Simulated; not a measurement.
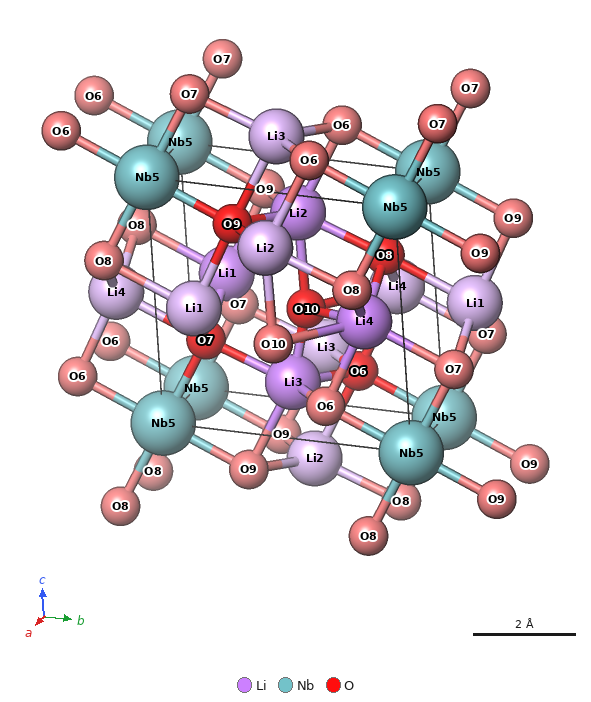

The structure (ball-and-stick view of the reduced cell, seen slightly off an axis; neighbours outside the cell are drawn fainter; atoms are numbered from 1 in the order of the input).

# Single-point calculation, with input and output: Li$_{4}$NbO$_{5}$ (charge −2)

- system: Li$_{4}$NbO$_{5}$ (defect cell, 10 atoms in the cell, total charge −2)
- method: DFT LDA, scalar-relativistic, plane waves, PAW, PAW set soft_1, no spin polarisation

The structure derives from a Materials Project entry. Figures and captions count atoms from 1; the log counts them from 0 in places.

The input:
```yaml
crystal:
  lattice:
    - [-3.7593158262, 3.7593158262, 1.6009765348]
    - [3.7593158262, -3.7593158262, 1.6009765348]
    - [3.7593158262, 3.7593158262, -1.6009765348]
  atoms:
    - { symbol: Li, position: [0.3339525669, 0.1561226309, 0.4900751977] }
    - { symbol: Li, position: [0.8438773691, 0.3339525669, 0.177829936] }
    - { symbol: Li, position: [0.1561226309, 0.6660474331, 0.822170064] }
    - { symbol: Li, position: [0.6660474331, 0.8438773691, 0.5099248023] }
    - { symbol: Nb, position: [0.0, 0.0, 0.0] }
    - { symbol: O, position: [0.7573181652, 0.0809602083, 0.8382783735] }
    - { symbol: O, position: [0.9190397917, 0.7573181652, 0.6763579569] }
    - { symbol: O, position: [0.0809602083, 0.2426818348, 0.3236420431] }
    - { symbol: O, position: [0.2426818348, 0.9190397917, 0.1617216265] }
    - { symbol: O, position: [0.0405203935, -0.5, -0.4594796065] }
total_charge: -2
basis:
  ecutwfc: 420
kpoints:
  mp_grid: { grid: [8, 8, 8] }
hamiltonian:
  xc: lda
  pseudopotentials: { kind: paw, paw: { folder: soft_1 } }
scf:
  occupations: { method: gaussian, width: 0.05 }
output:
  forces: true
  stress: true
  eigenvalues: true
  write_density: true
  write_potential: true
  elf: true
  volumetric_format: npy
```

Machine: 4 threads of Arm Neoverse V1, 24 GiB of memory available, shared host.

Run as:
```bash
dft run input.yaml --threads 4 --pin off --max-ram 8192MiB --backend cpu --events-out ev --progress --plain --runs-dir out
```

The program's output:
```
Warning: [file] the record states the generating functional pbe (its physics header spells it `PBE`), which answers neither for hamiltonian.xc's functional nor for the lda family's — results may be inconsistent (PPs are generated against a specific XC)
Warning: [file] the record states the generating functional pbe (its physics header spells it `PBE`), which answers neither for hamiltonian.xc's functional nor for the lda family's — results may be inconsistent (PPs are generated against a specific XC)
Warning: [file] the record states the generating functional pbe (its physics header spells it `PBE`), which answers neither for hamiltonian.xc's functional nor for the lda family's — results may be inconsistent (PPs are generated against a specific XC)
Engine: dft, aarch64-unknown-linux-gnu
Pseudopotentials: kind: paw
Pseudopotential: Li, paw, valence charge 3, recommended cutoff 420 eV (normal), [file]
Pseudopotential: Nb, paw, valence charge 13, recommended cutoff 420 eV (normal), [file]
Pseudopotential: O, paw, valence charge 6, recommended cutoff 420 eV (normal), [file]
Functional definition: SPW92
  exchange = slater_x
  correlation = pw_c
Crystal: 10 atoms, lattice volume = 90.503 Å³
Basis set: ecut = 420 eV, 1757 PW (Γ)
Bands: 39, of which v1, the nominal top of the filled ones, is band 29 counted from 1 (28 counted from 0)
Symmetry: 2 space group operations
Space group: Cm (ITA 8), of the structure as read, at distance tolerance 4.5e-5 Å
k-points: 150 of 512 (time reversal used)
Non-local potential: Li, projectors of the file, l = 0: 3, l = 1: 2, l = 2: 1
Non-local potential: Nb, projectors of the file, l = 0: 3, l = 1: 2, l = 2: 2, l = 3: 1
Non-local potential: O, projectors of the file, l = 0: 2, l = 1: 2, l = 2: 1
PAW form: soft (Blöchl's): semilocal exchange-correlation on the pseudo side does not see the compensation charge
PAW frozen core: Nb, regenerated for the run's functional, and the local potential with it (the file was generated under x = pbe(κ = 0.804, μ = 0.2195149727645171), c = pbe(β = 0.06672455060314922))
PAW frozen core: O, regenerated for the run's functional, and the local potential with it (the file was generated under x = pbe(κ = 0.804, μ = 0.2195149727645171), c = pbe(β = 0.06672455060314922))
PAW one-centre angular grid: Li, 110 points (default); XC on 64 Gauss nodes
PAW one-centre angular grid: Nb, 590 points (default); XC on 64 Gauss nodes
PAW one-centre angular grid: O, 110 points (default); XC on 64 Gauss nodes
Initial density: superposition of atomic densities (chi_scale 0.1, normalization cell, long waves kept (reshape's long-wave potential 0.19 eV rms))
Initial wavefunctions: pseudopotential atomic-orbital guess
Functional: x = slater, c = lda
SCF iter   1: F=—  HF=-8014.058615 eV  |F-HF|=—  |Δ(HF+E_count)|=         —  Δρ=6.34e-2  dr2=3.35e0  ethr=3.10e-3  ⟨swp⟩=6.4  Hψ=26508  notcnv=0  defer=24
preconditioner: auto → Kerker (q_TF=auto, 2.526 Å⁻¹)  [metal: Δε(μ)=0.009 eV  Ē_g=13.205 eV  σ=0.050 eV  W_gap=0.11  n_scr=20 (ndim 8)  ℏωp=25.0 eV  f_vac=0.000  D(μ)=3.31/eV (n_scr^D=20)]
SCF iter   2: F=—  HF=-8013.817631 eV  |F-HF|=—  |Δ(HF+E_count)|=   2.41e-1  Δρ=3.31e-2  dr2=1.30e0  ethr=3.10e-3  ⟨swp⟩=3.0  Hψ=10219  notcnv=0  defer=625
SCF iter   3: F=—  HF=-8013.726061 eV  |F-HF|=—  |Δ(HF+E_count)|=   9.16e-2  Δρ=1.48e-2  dr2=1.75e-1  ethr=2.27e-3  ⟨swp⟩=2.3  Hψ=8352  notcnv=0  defer=625
SCF iter   4: F=—  HF=-8013.712623 eV  |F-HF|=—  |Δ(HF+E_count)|=   1.34e-2  Δρ=7.87e-3  dr2=6.21e-2  ethr=3.07e-4  ⟨swp⟩=1.8  Hψ=6489  notcnv=0  defer=593
SCF iter   5: F=—  HF=-8013.708010 eV  |F-HF|=—  |Δ(HF+E_count)|=   4.61e-3  Δρ=1.37e-3  dr2=3.48e-3  ethr=1.09e-4  ⟨swp⟩=1.4  Hψ=6033  notcnv=0  defer=504
SCF iter   6: F=—  HF=-8013.707390 eV  |F-HF|=—  |Δ(HF+E_count)|=   6.20e-4  Δρ=8.36e-4  dr2=1.20e-3  ethr=6.11e-6  ⟨swp⟩=2.0  Hψ=9136  notcnv=0  defer=504
SCF iter   7: F=—  HF=-8013.707257 eV  |F-HF|=—  |Δ(HF+E_count)|=   1.34e-4  Δρ=1.28e-4  dr2=2.98e-5  ethr=2.10e-6  ⟨swp⟩=1.0  Hψ=5373  notcnv=0  defer=500
SCF iter   8: F=—  HF=-8013.707248 eV  |F-HF|=—  |Δ(HF+E_count)|=   8.46e-6  Δρ=5.20e-5  dr2=5.42e-6  ethr=5.23e-8  ⟨swp⟩=2.5  Hψ=7808  notcnv=0  defer=496
SCF iter   9: F=—  HF=-8013.707247 eV  |F-HF|=—  |Δ(HF+E_count)|=   9.44e-7  Δρ=1.45e-5  dr2=3.39e-7  ethr=9.52e-9  ⟨swp⟩=2.1  Hψ=7676  notcnv=0  defer=496
SCF iter  10: F=-8013.707247 eV  HF=-8013.707247 eV  |F-HF|=4.77e-8  |Δ(HF+E_count)|=   8.14e-8  Δρ=6.55e-6  dr2=5.99e-8  ethr=1.75e-10  ⟨swp⟩=14.1  Hψ=36523  notcnv=0
SCF 1 converged in 10 iterations: F = -8013.707247 eV  dr2 = 5.99e-8
  greatest PAW one-centre occupation: 1.001 electrons in one spin orbital (limit 2), on the Li atom at site 2 (counted from 0), in its partial waves of l = 0
```

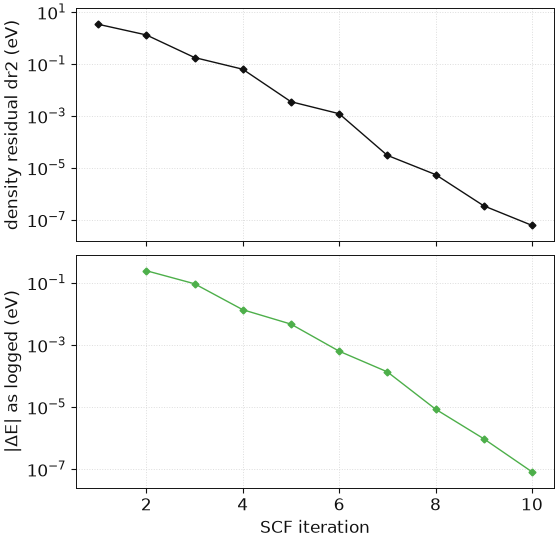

Convergence of the self-consistent field: density residual dr2 and size of the energy change against the SCF iteration. The residual falls at every step.

```
SCF converged after 10 iterations
Free energy (F): -8013.707247 eV
Harris-Foulkes:  -8013.707247 eV  (|F-HF|=4.77e-8)
Internal energy: -8013.698972 eV  (E = F + TS)
E sigma→0 (E₀):  -8013.703109 eV
Entropy (-TS):   -0.008275 eV (-0.828 meV/atom)
Fermi energy:    9.103196 eV
--- Per-component energies (eV) ---
  E_band       = -495.380679
  E_kinetic    = 1328.543299
  E_local      = -3128.005107  (includes V_loc(G=0)·N_el)
  E_nonlocal   = 301.238362
  E_hartree    = 1074.453508
  E_xc         = -576.949541
  E_vxc        = -731.457882  (∫ρ·V_xc dr)
  E_paw        = -3823.505219  (= ΣΔE_a)
  E_vpaw       = -414.615956  (= ΣTr[D̂ρ^β])
  E_aug_tail   = 0.004999  (compensation charges beyond the density's cutoff)
  E_ewald      = -3190.389575
  E_core_change = 0.910301  (= ΣΔE_core)
  E_smearing   = -0.008275  (= −TS)
  E_closure    = -0.000000  (closes the sum)
  E_deformation_potential = -35.754258  (in the stress; not in F)
  Σ components = -8013.707247   (vs F -8013.707247, Δ=0.00e0)
--- Forces (eV/Å), atoms counted from 1 ---
  atom   1  Li    -0.79382604     0.77052431     0.00000000
  atom   2  Li     0.80657257     0.78263300     0.00000000
  atom   3  Li     1.61357627     1.37784489     0.00000000
  atom   4  Li     1.25418843    -0.79826153     0.00000000
  atom   5  Nb     0.56671848    -1.12091490     0.00000000
  atom   6  O      1.32786288     2.37864446     0.00000000
  atom   7  O      1.45457674    -1.52354101     0.00000000
  atom   8  O     -3.61941495     1.73218274     0.00000000
  atom   9  O     -0.72794945    -0.00455308     0.00000000
  atom  10  O     -1.88233061    -3.59458054     0.00000000
  max |Σ_I F_I| component: 2.57e-5 eV/Å
--- Stress (GPa, compression-positive) ---
        8.151766       3.083241       0.000000
        3.083240      -8.342823       0.000000
        0.000000       0.000000     -19.607893
  P = ⅓ Tr σ = -6.5996 GPa (-65.996 kbar)
--- Band table (eV; the first three rows and the last of 150) ---
  k-point 0: bands = ["-47.5218", "-36.5985", "-36.2384", "-36.0568", "-35.2810", "-24.1458", "-24.0905", "-23.3834", "-11.2886", "-10.7316", "-9.9266", "-9.6551", "-7.3966", "0.7741", "2.3126", "2.6096", "2.7973", "3.2142", "3.2763", "3.3821", "4.1186", "4.2957", "4.5468", "4.7665", "5.0726", "5.1245", "7.1914", "7.9545", "9.1090", "10.2628", "10.3345", "10.4582", "12.9040", "13.1398", "13.4767", "15.4097", "16.9088", "16.9435", "18.1559"]
  k-point 1: bands = ["-47.5218", "-36.5986", "-36.2384", "-36.0568", "-35.2810", "-24.1459", "-24.0902", "-23.3834", "-11.2549", "-10.7331", "-9.9817", "-9.6625", "-7.3570", "0.8302", "1.9892", "2.5688", "3.0892", "3.2365", "3.3556", "3.4147", "4.0870", "4.1524", "4.5265", "4.8289", "5.0573", "5.1312", "7.2342", "7.9146", "9.0016", "10.2779", "10.3515", "10.5259", "12.8111", "13.2245", "13.5273", "15.5343", "16.8282", "17.0251", "18.0822"]
  k-point 2: bands = ["-47.5218", "-36.5987", "-36.2384", "-36.0568", "-35.2811", "-24.1461", "-24.0897", "-23.3834", "-11.1597", "-10.7372", "-10.1334", "-9.6695", "-7.2663", "0.9639", "1.6499", "2.4759", "3.2103", "3.2109", "3.4079", "3.7166", "3.8819", "4.1469", "4.5299", "4.9069", "4.9960", "5.1404", "7.3317", "7.8197", "8.7570", "10.2980", "10.4060", "10.6608", "12.6607", "13.3360", "13.6732", "15.8643", "16.6598", "17.2041", "17.9282"]
  k-point 149: bands = ["-47.5217", "-36.5984", "-36.2388", "-36.0569", "-35.2815", "-24.1446", "-24.0896", "-23.3835", "-11.0575", "-10.6983", "-10.1198", "-9.8377", "-7.3286", "1.9062", "2.2305", "2.4625", "2.6958", "2.8788", "3.3085", "3.5726", "3.6799", "3.8275", "4.4342", "4.4549", "4.7653", "5.2512", "7.5893", "7.8806", "9.1345", "10.2858", "10.3481", "10.7086", "12.8236", "13.2846", "14.5249", "15.1170", "17.2766", "17.8235", "18.4684"]
```

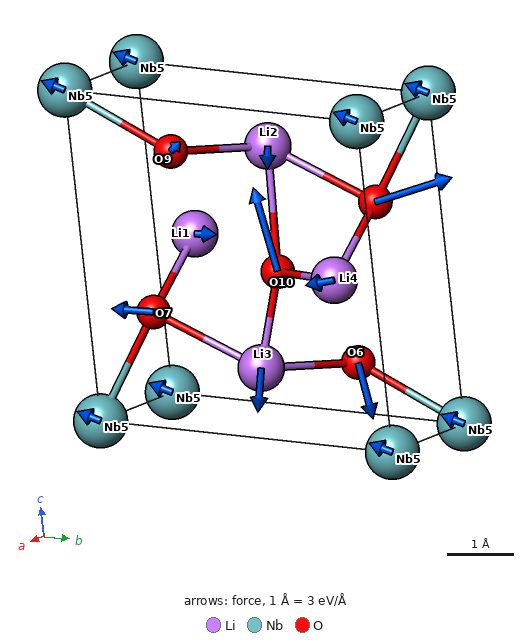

Forces on the atoms as blue arrows (ball-and-stick view of the reduced cell, seen slightly off an axis; atoms are numbered from 1 in the order of the input). The largest act on O10 (4.06 eV/Å); O8 (4.01 eV/Å); O6 (2.72 eV/Å); Li3 (2.12 eV/Å), among others. The geometry is not a stationary point of this energy.

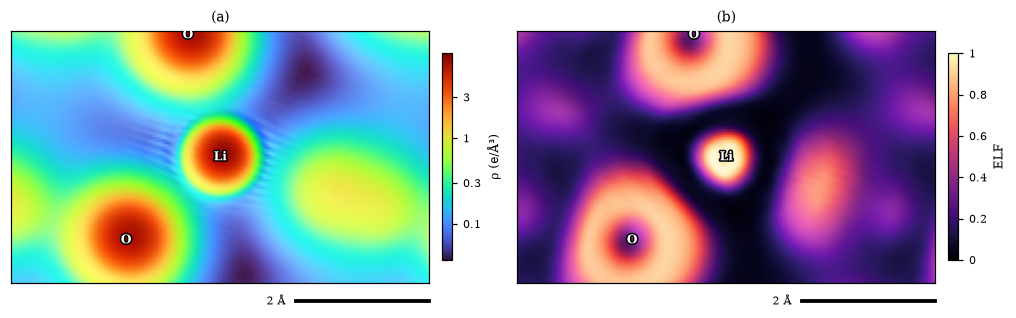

(a) valence charge density (pseudo); (b) electron localisation function on the (001) plane of the calculation cell. Away from the nuclei the density in this plane falls to 0.04 e/Å³ at its lowest. The strong features right at Li lie inside the PAW spheres (semicore, d or f shells) and say nothing about bonding. The fields are those of the smooth PAW valence density.

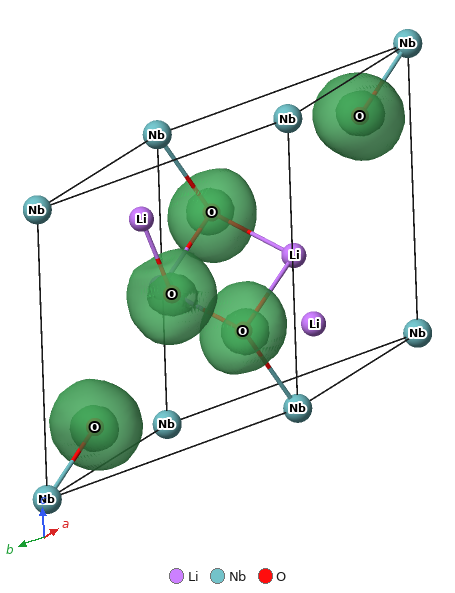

Isosurface of the ELF at 0.75 (green), seen at an oblique angle. Core shells and regions of very low density are left out. Sticks mark near contacts. The outline is the calculation cell. Profiles from the grid: Li–O (1.52 Å): the ELF is about 0.70 at the midpoint. Nb–O (1.92 Å): the ELF peaks at about 0.80 in the valence shell of O, 0.6 Å from its nucleus, and drops to about 0.25 between the two atoms (a polar contact without a shared pair, in a metal).

Summary:

```json
{"quantity": "outcome", "value": "converged"}
{"quantity": "electrons treated", "value": "57"}
{"quantity": "free energy", "value": "−8013.7072 eV"}
{"quantity": "Fermi energy", "value": "9.103 eV"}
{"quantity": "gap on the k-point mesh", "value": "none (metallic)"}
{"quantity": "pressure", "value": "−6.60 GPa"}
{"quantity": "largest force (length of the vector)", "value": "4.058 eV/Å"}
{"quantity": "wall time", "value": "19 s (CPU time 75 s)"}
{"quantity": "peak memory", "value": "0.66 GiB"}
```

The program warns: the PAW datasets were made with another functional. The cell holds an odd number of electrons but the run has no spin polarisation, so it comes out as a metal.
